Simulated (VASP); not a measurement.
# Neighbours in ZrPbO₃, shell by shell

ZrPbO₃ in the orthorhombic space group Amm2; a = 4.119 Å, b = 5.863 Å and c = 5.995 Å. This is the relaxed structure, by PBEsol in VASP.

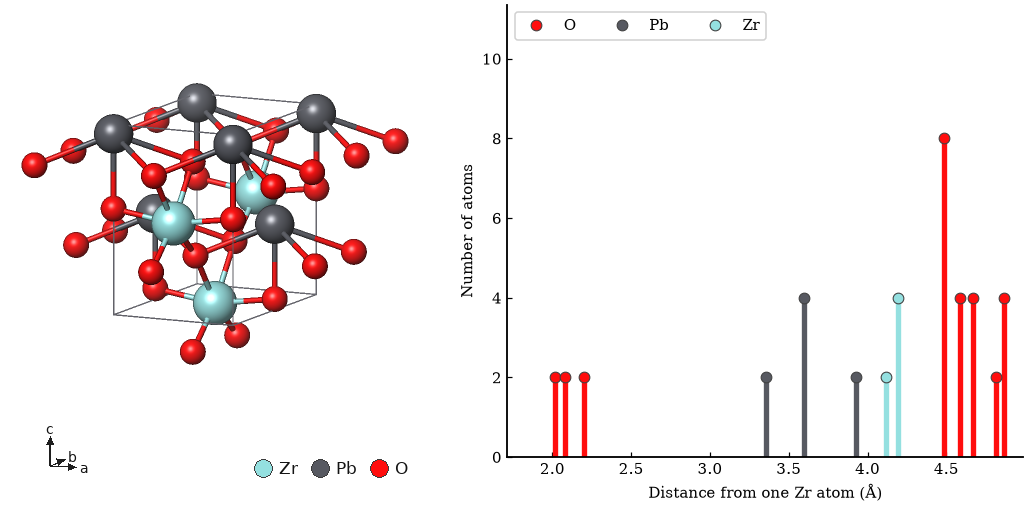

Counting outward from one Zr, the atoms come in shells: 2 O at 2.02 Å, 2 O at 2.08 Å, 2 O at 2.20 Å and 2 Pb at 3.36 Å. A pair distribution function has its peaks at these distances, each broadened by the atoms' motion. The nearest other Zr atoms lie 4.12 Å away, 2.04 times as far as the first shell.

| distance (Å) | element | atoms |
| --- | --- | --- |
| 2.016 | O | 2 |
| 2.081 | O | 2 |
| 2.201 | O | 2 |
| 3.358 | Pb | 2 |
| 3.599 | Pb | 4 |
| 3.926 | Pb | 2 |
| 4.119 | Zr | 2 |
| 4.193 | Zr | 4 |
| 4.486 | O | 8 |
| 4.586 | O | 4 |
| 4.670 | O | 4 |
| 4.812 | O | 2 |
| 4.867 | O | 4 |

The run says nothing on whether this crystal structure is the stable one.

Measured cost: 85 s on 4 MPI ranks of Intel Xeon 6975P-C (Granite Rapids), shared host (VASP, whole script (driven by ASE), PBEsol, ZrPbO3, 5 atoms, k-mesh 6×6×6, cutoff 520 eV).
